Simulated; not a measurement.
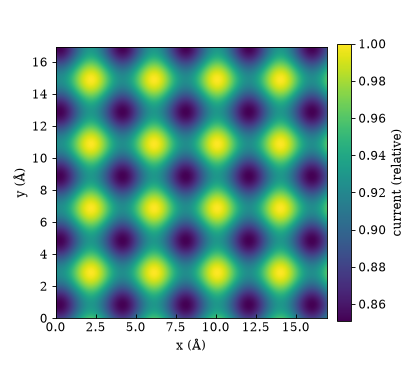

Simulated STM image (constant-height image 4.5 Å above the topmost atom, sample bias +1.50 V).

The STM signal is simulated in the Tersoff–Hamann approximation. Bias windows are sharp sums over the levels of the k mesh.

What is the lattice of this pattern?

The pattern repeats on a rectangular lattice with shortest vectors of 4.0 Å and 4.0 Å at 90°, a cell of 16.0 Å², with 1 maximum above 60 % of the range in each cell.

The surface:

TiAl2(010) (Cmmm bulk, 4 atomic planes (those closer than 0.6 Å count as one), 6 Å, Al-terminated, slab composition Al3Ti) with one adsorbed K per surface cell. The brightest spots lie over the sites above the Ti atoms 1.9 Å below the top plane; the darkest points are over the adsorbed K atom. So weak a contrast (1.18 times) depends on the k-mesh and on the tip.

These are results of DFT PBE, scalar-relativistic, plane waves, PAW, not measurements. Cutoff 420 eV, 15 × 15 k-points, Gaussian smearing 0.1 eV, dipole correction. The slab is a cut without reconstruction beyond its cell, at the source's lattice constants, with its lower half held fixed and the rest relaxed. The adsorbates repeat every 4.0 Å and interact, so states at the Fermi level and the work function belong to this dense array. The adsorbate kept the symmetry of its starting site, so it may sit on a saddle point. No spin polarisation (the relaxation was started with spin and lost its moment; a magnetic state may still lie lower). The run warns that the functional's potential is rough in the thin density of the vacuum, where the tip is; weak contrasts and barriers may feel it.

Run times: of two timed runs behind this (inputs of 9 atoms), the shorter took 7.4 min of wall time and the longer 12 min, on one thread of Arm Neoverse N1. For example: PBE relaxation, 12 min. Launch command: `dft run input.yaml --threads 1 --pin off --max-ram 2211MiB --backend cpu --events-out ev --progress --plain --runs-dir out`. The hosts were shared with other jobs. The program was a development build.
